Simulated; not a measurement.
# CuI: ε₂ with and without spin–orbit coupling

Marshite (CuI), cubic, space group F4̄3m (No. 216), a = 6.063 Å. Both runs use PBE on 8 × 8 × 8 k-points, for independent particles; one adds spin–orbit coupling. The plot shows ε₂.

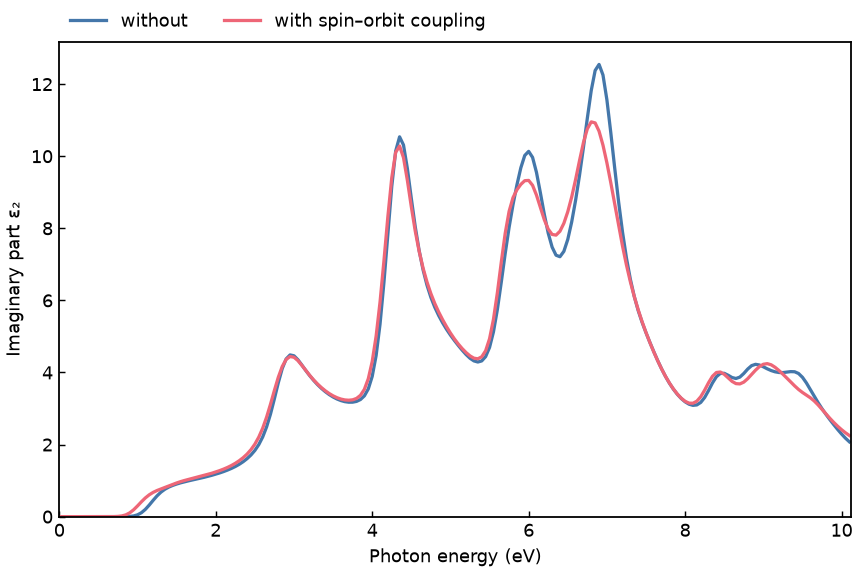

| run | smallest vertical gap (eV) | ε∞ |
| --- | --- | --- |
| without | 1.12 | 6.80 |
| with spin–orbit coupling | 0.97 | 6.90 |

The coupling changes the smallest vertical gap by −0.15 eV. In the range drawn the two curves lie at most 16 % of the tallest peak apart. Small bumps can be left over from the k-mesh. Excitons are missing, so measured absorption is stronger near its onset. Local fields are left out. PBE as a rule gives too small a gap.

Unless a measurement is named, the values are calculated.

Measured cost of the runs behind these results (SCF and optical response, CuI, 2 atoms, k-mesh 6×6×6, cutoff 420 eV, dense mesh 8×8×8), all on 4 threads of Arm Neoverse V1, shared host:

| level | wall time |
| --- | --- |
| PBE | 14 s |
| PBE, spin-orbit | 95 s |
